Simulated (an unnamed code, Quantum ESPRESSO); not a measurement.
# Quantum ESPRESSO and the unnamed code on the carriers of K2Se, part 3 of 4

Aim: do two plane-wave programs agree on the gap, masses and deformation potentials of K2Se?

Quantum ESPRESSO 7.5 and the unnamed code; DFT LDA, scalar-relativistic, plane waves, GBRV ultrasoft pseudopotentials (the session's first sound run).

So far, hole density-of-states mass at 300 K (m_e): step 5 (transport from the interpolated bands, Quantum ESPRESSO) 26.3.

**7. Zone-centre phonons and dielectric response, Quantum ESPRESSO**

The response to fields and displacements at Γ gives ε∞, the Born charges and the optical modes.

This step: DFT LDA, scalar-relativistic, plane waves, GBRV ultrasoft pseudopotentials (Quantum ESPRESSO 7.5).

Input file ph.in:

```
phonons
 &inputph
    prefix='x',
    outdir='./tmp',
    fildyn='g.dyn',
    tr2_ph=1.0d-16,
    epsil=.true.,
 /
0.000000000 0.000000000 0.000000000
```

Input file scf.in:

```
 &control
    calculation='scf',
    prefix='x',
    outdir='./tmp',
    pseudo_dir='./pseudo',
    tprnfor=.true.,
    tstress=.true.,
 /
 &system
    ibrav=0,
    nat=3,
    ntyp=2,
    ecutwfc=40.0,
    ecutrho=240.0,
    occupations='fixed',
    nbnd=14,
 /
 &electrons
    conv_thr=1.0d-12,
    mixing_beta=0.7,
    electron_maxstep=100,
 /
ATOMIC_SPECIES
 K      39.0983  K.upf
 Se     78.9710  Se.upf
CELL_PARAMETERS angstrom
     0.000000000    3.703401391    3.703401391
     3.703401391    0.000000000    3.703401391
     3.703401391    3.703401391    0.000000000
ATOMIC_POSITIONS crystal
 K      0.250000000   0.250000000   0.250000000
 K      0.750000000   0.750000000   0.750000000
 Se     0.000000000   0.000000000   0.000000000
K_POINTS automatic
 6 6 6 0 0 0
```

Command:

```console
$ OMP_NUM_THREADS=1 mpirun -n 4 ph.x -nk 4 -in ph.in > ph.out
```

Numbers of over 12 decimals in the logs are rounded to 6 here.

Output:

```text
[banners, grids, parts of the stress and lines that vanish by symmetry left out]
[banner, memory and clock lines left out]
Program PHONON v.7.5

     ./tmp/x.save/

     IMPORTANT: XC functional enforced from input :
     Exchange-correlation= PZ
                           (   1   1   0   0   0   0   0)
     Any further DFT definition will be discarded
     Please, verify this is what you really want

     G-vector sticks info

     Reading collected, re-writing distributed wavefunctions in ./tmp/

     Number and degeneracy of irreps per q-point
       N         xq(1)         xq(2)         xq(3)   N irreps
       1   0.000000000   0.000000000   0.000000000       3
        3   3   3

     Calculation of q =    0.0000000   0.0000000   0.0000000

     phonons

     bravais-lattice index     =            0
     lattice parameter (alat)  =       9.8973  a.u.
     unit-cell volume          =     685.5339 (a.u.)^3
     number of atoms/cell      =            3
     number of atomic types    =            2
     kinetic-energy cut-off    =      40.0000  Ry
     charge density cut-off    =     240.0000  Ry
     convergence threshold     =      1.0E-16
     beta                      =       0.7000
     number of iterations used =            4
     Exchange-correlation= PZ
                           (   1   1   0   0   0   0   0)

     celldm(1)=    9.89725  celldm(2)=    0.00000  celldm(3)=    0.00000
     celldm(4)=    0.00000  celldm(5)=    0.00000  celldm(6)=    0.00000

     crystal axes: (cart. coord. in units of alat)
               a(1) = (  0.0000  0.7071  0.7071 )
               a(2) = (  0.7071  0.0000  0.7071 )
               a(3) = (  0.7071  0.7071  0.0000 )

     reciprocal axes: (cart. coord. in units 2 pi/alat)
               b(1) = ( -0.7071  0.7071  0.7071 )
               b(2) = (  0.7071 -0.7071  0.7071 )
               b(3) = (  0.7071  0.7071 -0.7071 )

     Atoms inside the unit cell:

     Cartesian axes

     site n.  atom      mass           positions (alat units)
        1  K      39.0983   tau(    1) = (    0.35355    0.35355    0.35355  )
        2  K      39.0983   tau(    2) = (    1.06066    1.06066    1.06066  )
        3  Se     78.9710   tau(    3) = (    0.00000    0.00000    0.00000  )

     Computing dynamical matrix for
                    q = (   0.0000000   0.0000000   0.0000000 )

     49 Sym.Ops. (with q -> -q+G )

     G cutoff =  595.4987  (  43143 G-vectors)     FFT grid: ( 50, 50, 50)
     G cutoff =  396.9991  (  23409 G-vectors)  smooth grid: ( 40, 40, 40)
     number of k points=    16
                       cart. coord. in units 2pi/alat
        k(    1) = (   0.0000000   0.0000000   0.0000000), wk =   0.0092593
        k(    2) = (   0.1178511   0.1178511  -0.1178511), wk =   0.0740741
        k(    3) = (   0.2357023   0.2357023  -0.2357023), wk =   0.0740741
        [... further k-points left out ...]

     PseudoPot. # 1 for K  read from file:
     ./pseudo/K.upf
     Pseudo is Ultrasoft + core correction, Zval =  9.0
     Using radial grid of  841 points,  6 beta functions with:
                l(1) =   0
                l(2) =   0
                l(3) =   1
                l(4) =   1
                l(5) =   2
                l(6) =   2
     Q(r) pseudized with  6 coefficients,  rinner =    1.500   1.500   1.500
                                                       1.500   1.500

     PseudoPot. # 2 for Se read from file:
     ./pseudo/Se.upf
     Pseudo is Ultrasoft + core correction, Zval =  6.0
     Using radial grid of  877 points,  6 beta functions with:
                l(1) =   0
                l(2) =   0
                l(3) =   1
                l(4) =   1
                l(5) =   2
                l(6) =   2
     Q(r) pseudized with  8 coefficients,  rinner =    1.300   1.300   1.300
                                                       1.300   1.300

     Mode symmetry, O_h (m-3m)  point group:

     Electric field:
     Dielectric constant
     Born effective charges as d Force / d E

     Atomic displacements:
     There are    3 irreducible representations

     Representation     1      3 modes -  To be done

     Representation     2      3 modes -  To be done

     Representation     3      3 modes -  To be done

     Alpha used in Ewald sum =   2.3000

     Electric Fields Calculation

      thresh= 1.000E-02 alpha_mix =  0.700 |ddv_scf|^2 =  2.222E-07

      thresh= 4.714E-05 alpha_mix =  0.700 |ddv_scf|^2 =  2.795E-08

      thresh= 1.672E-05 alpha_mix =  0.700 |ddv_scf|^2 =  1.886E-10

      thresh= 1.373E-06 alpha_mix =  0.700 |ddv_scf|^2 =  1.740E-11

      thresh= 4.172E-07 alpha_mix =  0.700 |ddv_scf|^2 =  6.176E-13

      thresh= 7.859E-08 alpha_mix =  0.700 |ddv_scf|^2 =  8.510E-16

      thresh= 2.917E-09 alpha_mix =  0.700 |ddv_scf|^2 =  4.041E-17

     End of electric fields calculation

          Dielectric constant in cartesian axis

          (       3.453248030      -0.000000000       0.000000000 )
          (       0.000000000       3.453248030      -0.000000000 )
          (      -0.000000000       0.000000000       3.453248030 )

          Effective charges (d Force / dE) in cartesian axis without acoustic sum rule applied (asr)

           atom    1  K     Mean Z*:        0.91188
      Ex  (        0.91188       -0.00000       -0.00000 )
      Ey  (       -0.00000        0.91188       -0.00000 )
      Ez  (       -0.00000       -0.00000        0.91188 )
           atom    2  K     Mean Z*:        0.91188
      Ex  (        0.91188        0.00000       -0.00000 )
      Ey  (       -0.00000        0.91188       -0.00000 )
      Ez  (       -0.00000       -0.00000        0.91188 )
           atom    3  Se    Mean Z*:       -1.85251
      Ex  (       -1.85251        0.00000       -0.00000 )
      Ey  (        0.00000       -1.85251        0.00000 )
      Ez  (        0.00000        0.00000       -1.85251 )

          Effective charges Sum: Mean:       -0.02875
             -0.02875       -0.00000       -0.00000
              0.00000       -0.02875       -0.00000
             -0.00000       -0.00000       -0.02875

          Effective charges (d Force / dE) in cartesian axis with asr applied:
           atom    1  K     Mean Z*:        0.92146
      E*x (        0.92146       -0.00000       -0.00000 )
      E*y (       -0.00000        0.92146       -0.00000 )
      E*z (       -0.00000       -0.00000        0.92146 )
           atom    2  K     Mean Z*:        0.92146
      E*x (        0.92146        0.00000        0.00000 )
      E*y (       -0.00000        0.92146       -0.00000 )
      E*z (        0.00000       -0.00000        0.92146 )
           atom    3  Se    Mean Z*:       -1.84293
      E*x (       -1.84293        0.00000        0.00000 )
      E*y (        0.00000       -1.84293        0.00000 )
      E*z (        0.00000        0.00000       -1.84293 )

     Representation #   1 modes #   1   2   3

     Self-consistent Calculation

      thresh= 1.000E-02 alpha_mix =  0.700 |ddv_scf|^2 =  4.082E-07

      thresh= 6.389E-05 alpha_mix =  0.700 |ddv_scf|^2 =  7.452E-08

      thresh= 2.730E-05 alpha_mix =  0.700 |ddv_scf|^2 =  6.799E-11

      thresh= 8.246E-07 alpha_mix =  0.700 |ddv_scf|^2 =  1.267E-13

      thresh= 3.560E-08 alpha_mix =  0.700 |ddv_scf|^2 =  3.884E-15

      thresh= 6.232E-09 alpha_mix =  0.700 |ddv_scf|^2 =  3.301E-17

     End of self-consistent calculation

     Convergence has been achieved

     Representation #   2 modes #   4   5   6

     Self-consistent Calculation

      thresh= 1.000E-02 alpha_mix =  0.700 |ddv_scf|^2 =  6.090E-08

[...]
End of self-consistent calculation

     Convergence has been achieved

     Representation #   3 modes #   7   8   9

     Self-consistent Calculation

      thresh= 1.000E-02 alpha_mix =  0.700 |ddv_scf|^2 =  2.294E-07

      thresh= 4.789E-05 alpha_mix =  0.700 |ddv_scf|^2 =  3.700E-08

      thresh= 1.923E-05 alpha_mix =  0.700 |ddv_scf|^2 =  2.044E-10

      thresh= 1.430E-06 alpha_mix =  0.700 |ddv_scf|^2 =  8.608E-12

      thresh= 2.934E-07 alpha_mix =  0.700 |ddv_scf|^2 =  1.271E-14

      thresh= 1.127E-08 alpha_mix =  0.700 |ddv_scf|^2 =  1.973E-16

      thresh= 1.404E-09 alpha_mix =  0.700 |ddv_scf|^2 =  6.121E-18

     End of self-consistent calculation

     Convergence has been achieved

     Number of q in the star =    1
     List of q in the star:
          1   0.000000000   0.000000000   0.000000000

          Dielectric constant in cartesian axis

          (       3.453248030      -0.000000000       0.000000000 )
          (       0.000000000       3.453248030      -0.000000000 )
          (      -0.000000000       0.000000000       3.453248030 )

          Effective charges (d Force / dE) in cartesian axis without acoustic sum rule applied (asr)

           atom    1  K     Mean Z*:        0.91188
      Ex  (        0.91188       -0.00000       -0.00000 )
      Ey  (       -0.00000        0.91188       -0.00000 )
      Ez  (       -0.00000       -0.00000        0.91188 )
           atom    2  K     Mean Z*:        0.91188
      Ex  (        0.91188        0.00000       -0.00000 )
      Ey  (       -0.00000        0.91188       -0.00000 )
      Ez  (       -0.00000       -0.00000        0.91188 )
           atom    3  Se    Mean Z*:       -1.85251
      Ex  (       -1.85251        0.00000       -0.00000 )
      Ey  (        0.00000       -1.85251        0.00000 )
      Ez  (        0.00000        0.00000       -1.85251 )

          Effective charges Sum: Mean:       -0.02875
             -0.02875       -0.00000       -0.00000
              0.00000       -0.02875       -0.00000
             -0.00000       -0.00000       -0.02875

          Effective charges (d Force / dE) in cartesian axis with asr applied:
           atom    1  K     Mean Z*:        0.92146
      E*x (        0.92146       -0.00000       -0.00000 )
      E*y (       -0.00000        0.92146       -0.00000 )
      E*z (       -0.00000       -0.00000        0.92146 )
           atom    2  K     Mean Z*:        0.92146
      E*x (        0.92146        0.00000        0.00000 )
      E*y (       -0.00000        0.92146       -0.00000 )
      E*z (        0.00000       -0.00000        0.92146 )
           atom    3  Se    Mean Z*:       -1.84293
      E*x (       -1.84293        0.00000        0.00000 )
      E*y (        0.00000       -1.84293        0.00000 )
      E*z (        0.00000        0.00000       -1.84293 )

     Diagonalizing the dynamical matrix

     q = (    0.000000000   0.000000000   0.000000000 )

 **************************************************************************
     freq (    1) =       0.081398 [THz] =       2.715139 [cm-1]
     freq (    2) =       0.081398 [THz] =       2.715139 [cm-1]
     freq (    3) =       0.081398 [THz] =       2.715139 [cm-1]
     freq (    4) =       3.911801 [THz] =     130.483624 [cm-1]
     freq (    5) =       3.911801 [THz] =     130.483624 [cm-1]
     freq (    6) =       3.911801 [THz] =     130.483624 [cm-1]
     freq (    7) =       4.154213 [THz] =     138.569628 [cm-1]
     freq (    8) =       4.154213 [THz] =     138.569628 [cm-1]
     freq (    9) =       4.154213 [THz] =     138.569628 [cm-1]
 **************************************************************************

     Mode symmetry, O_h (m-3m)  point group:

     freq (   1-   3) =          2.7  [cm-1]   --> T_1u G_15  G_4- I
     freq (   4-   6) =        130.5  [cm-1]   --> T_2g G_25' G_5+ R
     freq (   7-   9) =        138.6  [cm-1]   --> T_1u G_15  G_4- I
```

ε∞:

```
3.45 0.00 0.00
0.00 3.45 0.00
0.00 0.00 3.45
```

Born charge (rows field, columns displacement), before the sum rule (e), principal values of the symmetric part by kind of site:

| atom | atoms with these values | low | middle | high | mean |
| --- | --- | --- | --- | --- | --- |
| K1 | 2 | 0.91 | 0.91 | 0.91 | 0.91 |
| Se3 | 1 | -1.85 | -1.85 | -1.85 | -1.85 |

In full for K1:

```
0.91 0.00 0.00
0.00 0.91 0.00
0.00 0.00 0.91
```

Normalised displacements of the dynamical-matrix file; no sum rule. Modes at Γ, with each element's share of the kinetic energy:

| mode | frequency (cm⁻¹) | symmetry | K % | Se % |
| --- | --- | --- | --- | --- |
| 1 | 2.7 | T_1u G_15 G_4- I | 50 | 50 |
| 2 | 2.7 | T_1u G_15 G_4- I | 50 | 50 |
| 3 | 2.7 | T_1u G_15 G_4- I | 50 | 50 |
| 4 | 130.5 | T_2g G_25' G_5+ R | 100 | 0 |
| 5 | 130.5 | T_2g G_25' G_5+ R | 100 | 0 |
| 6 | 130.5 | T_2g G_25' G_5+ R | 100 | 0 |
| 7 | 138.6 | T_1u G_15 G_4- I | 50 | 50 |
| 8 | 138.6 | T_1u G_15 G_4- I | 50 | 50 |
| 9 | 138.6 | T_1u G_15 G_4- I | 50 | 50 |

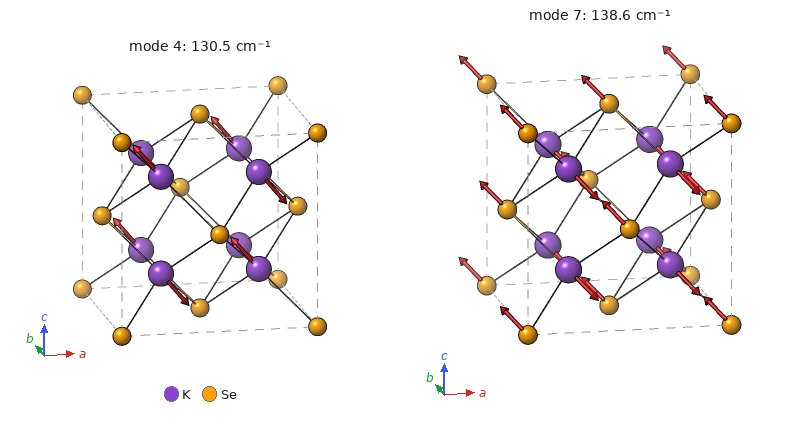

Displacement patterns of modes 4 and 7 at Γ; arrows are exaggerated. Some periodic images of atoms are drawn too.

**8. Modes, infrared intensities and the static constant, Quantum ESPRESSO**

The dynamical matrix is diagonalised with the sum rule, and the modes' dipoles give the ionic part of the static constant.

Input file dynmat.in:

```
 &input
    fildyn='g.dyn',
    asr='simple',
    fileig='dynmat.eig',
    lperm=.true.,
 /
```

Command:

```console
$ dynmat.x -in dynmat.in > dynmat.out
```

Output:

```text
[banner, memory and clock lines left out]
Program DYNMAT v.7.5

     Reading Dynamical Matrix from file g.dyn
     ...Force constants read
     ...epsilon and Z* read
     A direction for q was not specified:TO-LO splitting will be absent

     Polarizability (A^3 units)
     multiply by 0.550131 for Clausius-Mossotti correction
        19.831883    0.000000   -0.000000
        -0.000000   19.831883    0.000000
         0.000000   -0.000000   19.831883

     IR activities are in (D/A)^2/amu units

# mode   [cm-1]    [THz]      IR
    1     -0.00   -0.0000    0.0000
    2     -0.00   -0.0000    0.0000
    3     -0.00   -0.0000    0.0000
    4    130.40    3.9094    0.0000
    5    130.40    3.9094    0.0000
    6    130.40    3.9094    0.0000
    7    138.54    4.1534    1.9943
    8    138.54    4.1534    1.9943
    9    138.54    4.1534    1.9943

Electronic dielectric permittivity tensor (relative, adimensional)
         3.453248    0.000000   -0.000000
        -0.000000    3.453248    0.000000
         0.000000   -0.000000    3.453248

 ... with zone-center polar mode contributions
         5.634709   -0.000000   -0.000000
        -0.000000    5.634709    0.000000
        -0.000000    0.000000    5.634709

0    -0.000000   0.000000   )
 ( -0.000000   0.000000    -0.579237   0.000000    -0.000000   0.000000   )
 ( -0.000000   0.000000     0.573557   0.000000     0.000000   0.000000   )
     freq (    9) =       4.153399 [THz] =     138.542482 [cm-1]
 (  0.000000   0.000000     0.000000   0.000000    -0.579237   0.000000   )
 (  0.000000   0.000000     0.000000   0.000000    -0.579237   0.000000   )
 (  0.000000   0.000000    -0.000000   0.000000     0.573557   0.000000   )
 **************************************************************************
```

Unit eigenvectors of the mass-weighted matrix after the sum rule; no LO-TO term. The modes at Γ (shares of kinetic energy by element, %):

| mode | frequency (cm⁻¹) | symmetry | K % | Se % |
| --- | --- | --- | --- | --- |
| 1 | 0.0 | T_1u G_15 G_4- I | 50 | 50 |
| 2 | 0.0 | T_1u G_15 G_4- I | 50 | 50 |
| 3 | 0.0 | T_1u G_15 G_4- I | 50 | 50 |
| 4 | 130.4 | T_2g G_25' G_5+ R | 100 | 0 |
| 5 | 130.4 | T_2g G_25' G_5+ R | 100 | 0 |
| 6 | 130.4 | T_2g G_25' G_5+ R | 100 | 0 |
| 7 | 138.5 | T_1u G_15 G_4- I | 50 | 50 |
| 8 | 138.5 | T_1u G_15 G_4- I | 50 | 50 |
| 9 | 138.5 | T_1u G_15 G_4- I | 50 | 50 |

Each mode apart, no LO-TO term. Lines of the infrared spectrum (strongest = 100):

| position (cm⁻¹) | lines merged | label | IR intensity, relative |
| --- | --- | --- | --- |
| 130 | 3 | T_2g G_25' G_5+ R | 0.0 |
| 139 | 3 | T_1u G_15 G_4- I | 100 |

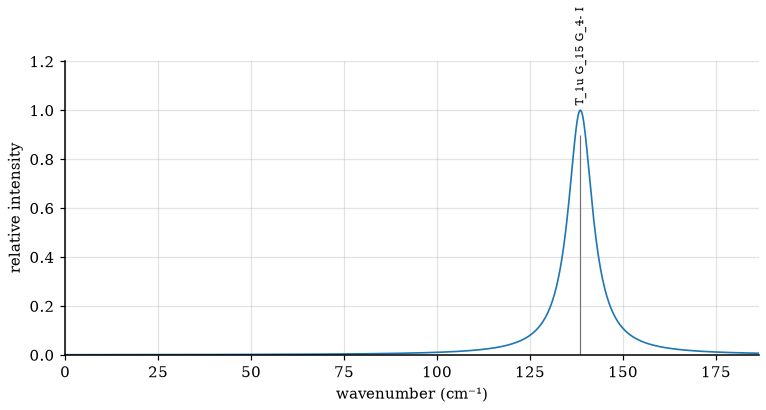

The infrared spectrum, broadened with Lorentzians of width 8 cm⁻¹; bars mark the lines.

ε₀ (ions relaxed, fixed cell):

```
5.63 0.00 0.00
0.00 5.63 0.00
0.00 0.00 5.63
```

**9. Bands over the whole zone, the unnamed code**

This step: DFT LDA, scalar-relativistic, plane waves, PAW (unnamed code).

Input file input.yaml:

```yaml
crystal:
  lattice:
    - [0.0, 3.703401391, 3.703401391]
    - [3.703401391, 0.0, 3.703401391]
    - [3.703401391, 3.703401391, 0.0]
  atoms:
    - { symbol: K, position: [0.25, 0.25, 0.25] }
    - { symbol: K, position: [0.75, 0.75, 0.75] }
    - { symbol: Se, position: [0.0, 0.0, 0.0] }
kpoints:
  mp_grid: { grid: [6, 6, 6] }
  band_path:
    path:
      - [[0.0, 0.0, 0.0], [0.5, 0.0, 0.5], [0.625, 0.25, 0.625]]
      - [[0.375, 0.375, 0.75], [0.0, 0.0, 0.0], [0.5, 0.5, 0.5], [0.5, 0.25, 0.75], [0.5, 0.0, 0.5]]
    npoints: 8
hamiltonian:
  xc: lda
scf:
  occupations: { method: gaussian, width: 0.01 }
  n_extra_bands: 9
output:
  eigenvalues: true
  boltztrap: { nscf_kmesh: [14, 14, 14] }
checkpoint:
  read: start.run
  write: ck
  compress: false
  write_wavefunctions: false
  write_every: 100000
```

Command:

```console
$ dft run input.yaml --threads 4 --pin off --max-ram 9216MiB --backend cpu --events-out ev --progress --plain --runs-dir out
```

Output:

```text
scf.n_extra_bands = 9 over 17 filled bands (N_el = 34.0): the run solves 26 bands
Engine: dft, aarch64-unknown-linux-gnu
Pseudopotentials: kind: paw
Pseudopotential: K, paw, valence charge 9, recommended cutoff 420 eV (normal), K.paw
Pseudopotential: Se, paw, valence charge 16, recommended cutoff 420 eV (normal), Se.paw
Functional definition: SPW92
  exchange = slater_x
  correlation = pw_c
Crystal: 3 atoms, lattice volume = 101.586 Å³
[...]
--- Band table (eV; the first three rows and the last of 16) ---
  k-point 0: bands = [... 13 lower, -6.9256, 3.0184, 3.0184, 3.0184, 5.3791, 8.4163, 8.4163, 10.7668, ... 5 higher]
  k-point 1: bands = [... 13 lower, -6.8488, 2.7897, 3.0589, 3.0589, 6.0096, 8.4563, 8.4563, 10.0799, ... 5 higher]
  k-point 2: bands = [... 13 lower, -6.7102, 2.5508, 3.1409, 3.1409, 7.0988, 8.6182, 8.6182, 8.9837, ... 5 higher]
  k-point 15: bands = [... 13 lower, -6.5892, 2.5524, 3.0156, 3.2508, 6.6123, 8.4926, 9.2499, 9.8666, ... 5 higher]
[key lines of the parts left out:]
SCF converged after 2 iterations
Free energy (F): -8379.177404 eV
Fermi energy:    4.322993 eV
```

Wall time 2.5 s (4 threads); peak memory 0.39 GiB.

Numbers from this step:

```
free energy                         : -8379.1774 eV
energy per atom                     : -2793.0591 eV
gap on the ground-state mesh        : 2.112 eV
direct gap on the ground-state mesh : 2.361 eV
```

The electronic bands at the labelled points (eV, zero at the Fermi level of the run; v1 is the highest filled band, c1 the lowest empty one):

| point | v3 | v2 | v1 | c1 | c2 | c3 | c4 |
| --- | --- | --- | --- | --- | --- | --- | --- |
| Γ | -1.30 | -1.30 | -1.30 | 1.06 | 4.09 | 4.09 | 6.44 |
| X | -1.99 | -1.06 | -1.06 | 2.12 | 3.86 | 5.23 | 5.82 |
| U | -1.75 | -1.32 | -1.07 | 2.37 | 4.12 | 5.27 | 5.35 |
| jump to K | -1.75 | -1.32 | -1.07 | 2.37 | 4.12 | 5.27 | 5.35 |
| Γ | -1.30 | -1.30 | -1.30 | 1.06 | 4.09 | 4.09 | 6.44 |
| L | -1.83 | -1.14 | -1.14 | 3.61 | 3.65 | 4.44 | 4.44 |
| W | -1.54 | -1.54 | -1.08 | 2.35 | 4.51 | 4.51 | 5.35 |
| X | -1.99 | -1.06 | -1.06 | 2.12 | 3.86 | 5.23 | 5.82 |

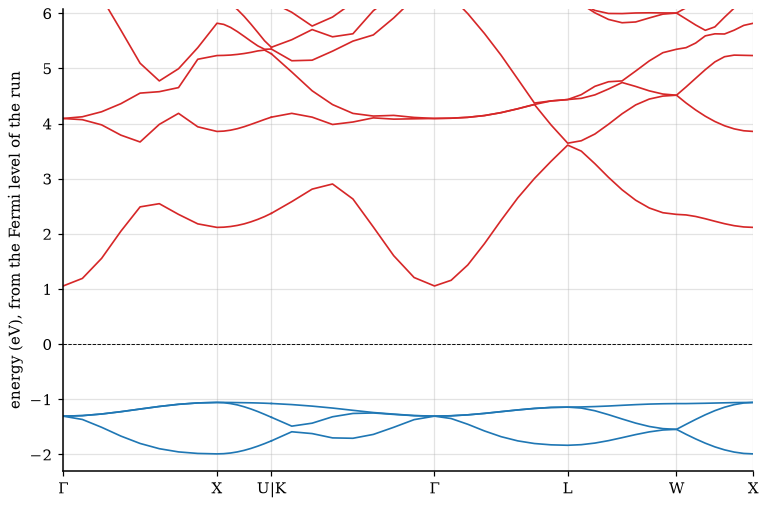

Electronic bands along the path; lines of filled and empty bands in two colours.

On this path the gap is indirect, 2.11 eV, with the valence top at X and the conduction bottom at Γ. The least direct gap is 2.36 eV.

(Continued in part 4 of 4.)

[Launcher and loader lines and one remark on files are left out of these logs.]

[Logs are printed without paths, hosts, clocks, repeated set-up lines and the standing remarks that a program may print on its own settings, such as how far it seeks lower states.]

[Hosts, paths, dates, database ids (printed as entryN), source tags and the programs' standing remarks are cut or masked in the printed files.]
